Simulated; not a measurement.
# How the atoms of La₃InN vibrate

La₃InN, cubic, space group Pm3̄m (No. 221), with a = 5.065 Å. The arrows show how the atoms move in two of the vibrations at the zone centre; half a period later all arrows turn round. Modes computed with PBEsol by linear response (a plane-wave cutoff of 420 eV and 8 × 8 × 8 k-points), at the computed lattice constants.

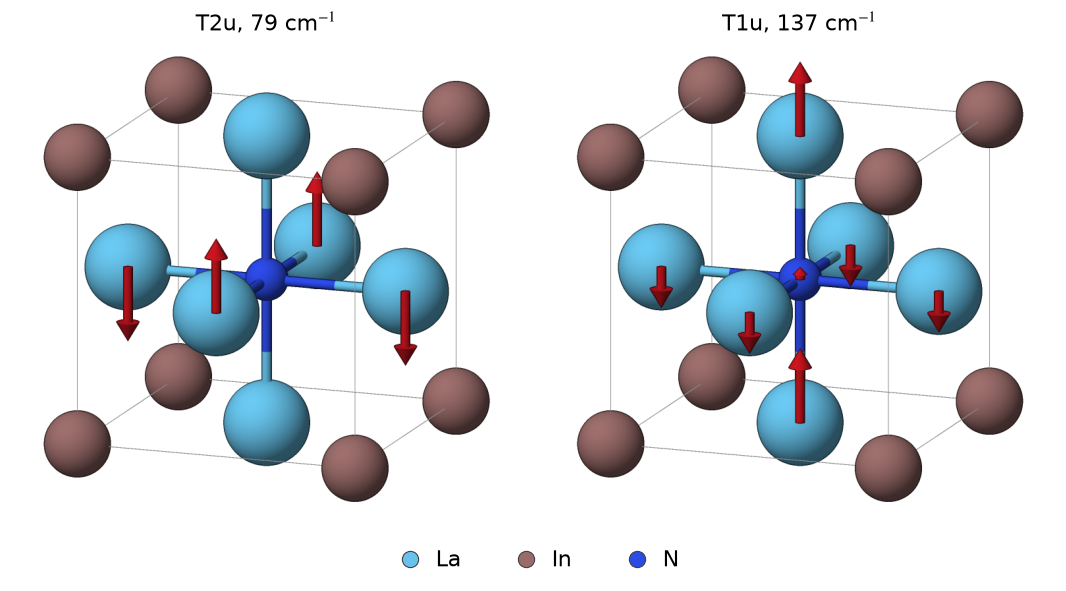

The T2u mode at 79 cm⁻¹ is threefold, so the motion can also point elsewhere; in it the In atom and the N atom stay at rest and the La atoms move. The T1u mode at 137 cm⁻¹ is threefold, so the motion can also point elsewhere; in it La has 99 % of the kinetic energy.

Measured cost: 59 s on 4 threads of Intel Xeon Platinum 8581C at 2.10GHz (Emerald Rapids), shared host (DFPT phonons, PBEsol, La3InN, 5 atoms, k-mesh 8×8×8, cutoff 420 eV).
